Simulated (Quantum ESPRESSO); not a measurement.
# Band structure of RbBr

RbBr in the cubic space group Fm3̄m, with a = 6.854 Å. These bands were taken from a PBE calculation by Quantum ESPRESSO (a plane-wave cutoff of 1034 eV). Dots are the computed points. Zero is the top of the valence band.

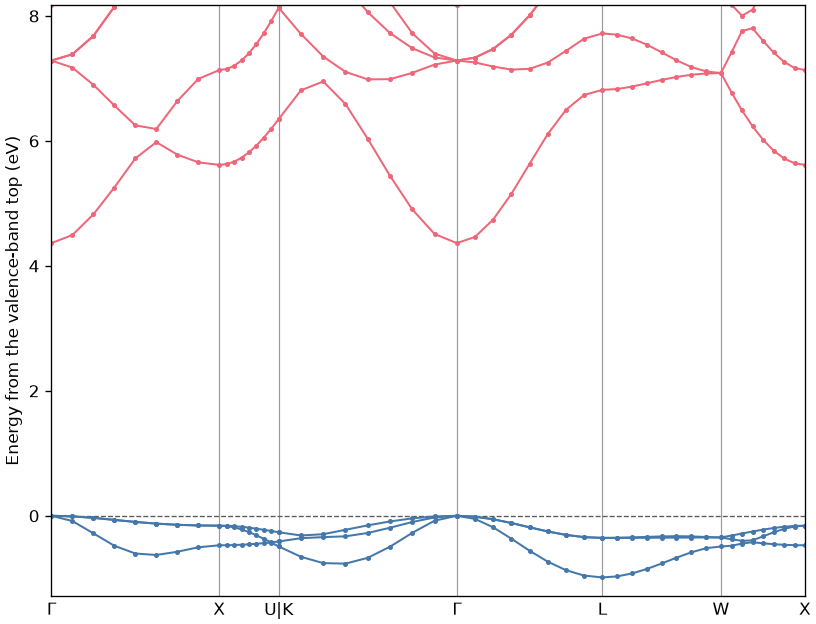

Both band edges lie at Γ on this path. The smallest gap on the path, 4.36 eV, is a vertical one to within 0.01 eV. The top valence bands (3 of them) reach down to −1.0 eV. Gaps from PBE tend to fall short of measured ones, often by a third or more. Spin–orbit coupling isn't included.

```
point  highest filled (eV)  lowest empty (eV)  difference (eV)
    Γ                 0.00               4.36             4.36
    X                −0.16               5.62             5.77
    U                −0.26               6.35             6.61
    K                −0.26               6.35             6.61
    L                −0.35               6.82             7.17
    W                −0.35               7.09             7.43
```

Wall times in the study that this comes from, which may hold more runs than are used here (Quantum ESPRESSO's pw.x, PBE, RbBr, 2 atoms, cutoff 76 Ry), all on 4 MPI ranks of Arm Neoverse V1, shared host:

| run | k-mesh | wall time |
| --- | --- | --- |
| SCF | 6×6×6 | 13 s |
| bands at fixed density | – | 13 s |

Each time is that of one step. Some steps read the files of earlier runs, which need not all be listed here.

[This study's Quantum ESPRESSO runs used version 7.5.]
